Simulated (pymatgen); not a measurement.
# ZnCu₃: X-ray and neutron lines compared

ZnCu₃, hexagonal, space group P6̄m2 (No. 187), a = 2.561 Å and c = 8.398 Å (computed by DFT). Both patterns were computed from this one structure by kinematic theory, for Fe Kα radiation (1.9373 Å) and neutrons of 2.0775 Å (nuclear scattering alone). The axis Q = 4π sin θ/λ doesn’t depend on the wavelength, so lines of the same planes stand at the same place.

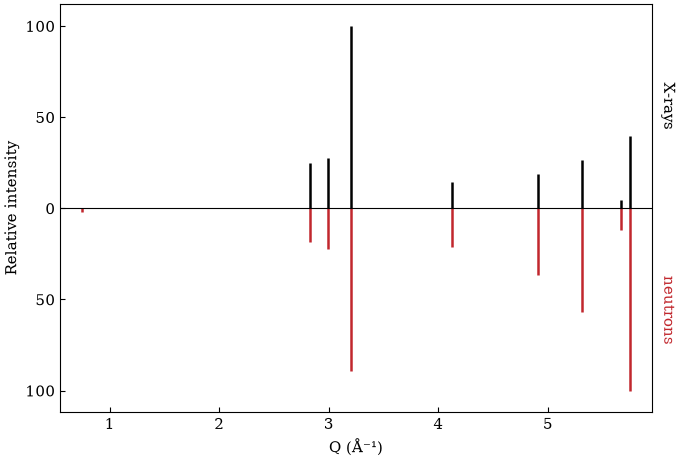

In the range that both cover, (102) (d = 1.961 Å) is the strongest line with X-rays and (114) (d = 1.093 Å) with neutrons. (114) goes from 40 % with X-rays to 100 % with neutrons. X-rays scatter from electrons, so Zn with 30 of them outweighs Cu with 29, and the atoms' scattering falls off towards high Q. Neutrons scatter from nuclei, without such a fall-off, and with scattering lengths that have nothing to do with the number of electrons: 5.7 fm for Zn and 7.7 fm for Cu. Both patterns are scaled to their strongest line in the range shown; lines under about 1 % are missing. The run says nothing on whether this crystal structure is the stable one.

Wall times of the underlying runs (pymatgen, ZnCu3), all on 1 thread of Arm Neoverse V1, shared host:

| run | wall time |
| --- | --- |
| X-ray powder pattern | 1.5 s |
| neutron powder pattern | 1.5 s |
